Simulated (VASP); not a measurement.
# Electron bands of HfO₂, by element

HfO₂ (space group Fm3̄m, No. 225), with a = 5.115 Å. A PBE0 calculation by VASP (a plane-wave cutoff of 460 eV and 5 × 5 × 5 k-points). The size of the dots shows how much of each state lies on each element, as shares of the weight projected on atoms.

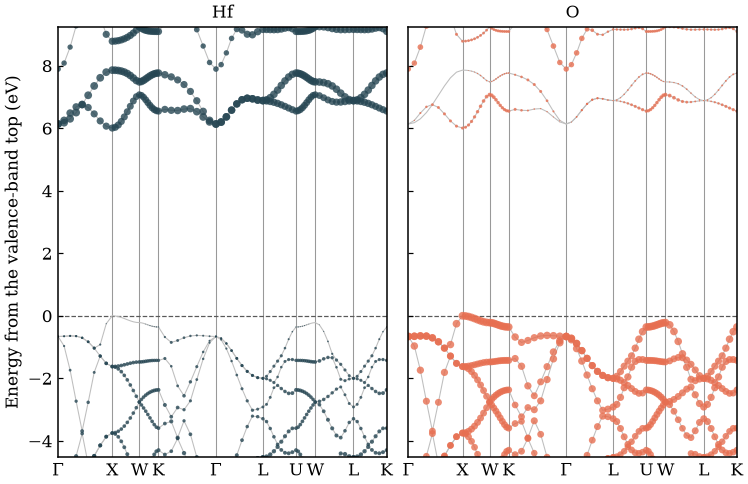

At the valence-band top, at X, nearly all of the weight lies on O. At the conduction-band bottom, at X, 85 % of the weight lies on Hf and 15 % on O. Both band edges lie at X on this path. The smallest gap on the path, 6.01 eV, is a vertical one to within 0.01 eV. Spin–orbit coupling is left out; with Hf in the crystal it would split and shift some of these bands, gaps included. Pure HfO₂ takes this form only at high temperature.

Measured cost: 6.9 min on 4 MPI ranks of Intel Xeon 6975P-C (Granite Rapids), shared host (VASP, SCF and bands, PBE0, HfO2, 3 atoms, k-mesh 5×5×5, cutoff 460 eV).
